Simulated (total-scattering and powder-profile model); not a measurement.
# Thermal motion in the pair distribution function of LiTiO₂

LiTiO₂, cubic, space group Fd3̄m (No. 227), with a = 8.298 Å (computed by DFT). G(r) was computed for X-rays from the same positions with three strengths of thermal motion, and cut at Q = 18 Å⁻¹.

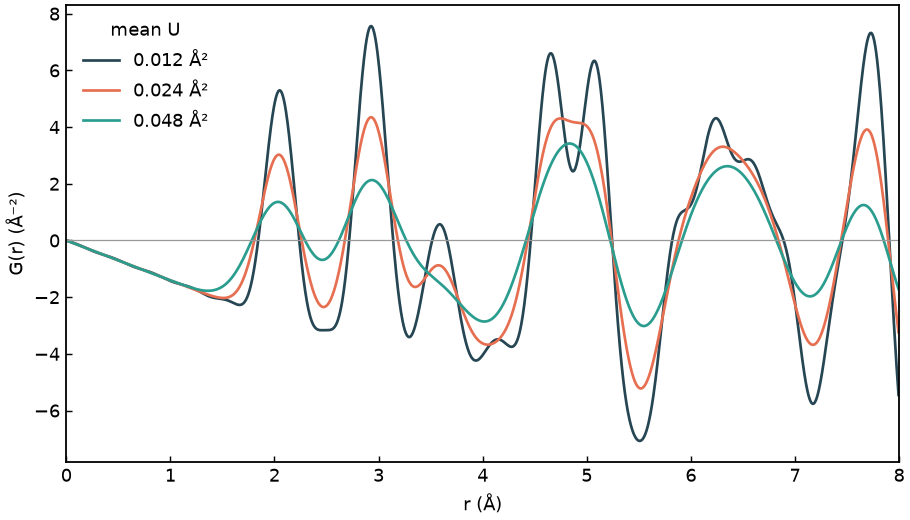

The highest peak shown, at 2.93 Å, sinks from 7.6 to 2.1 Å⁻² as the mean square displacement of the atoms (along one direction) goes from 0.012 to 0.048 Å². A pair's distance spreads by the displacements of both atoms, so its peak has the variance Uᵢ + Uⱼ; the number of pairs, and with it the area, stays. The model lets near neighbours move partly together, which keeps the first peaks sharper than the far ones. The structure is taken as given: this run doesn't tell whether it is the form that the compound takes at room conditions.
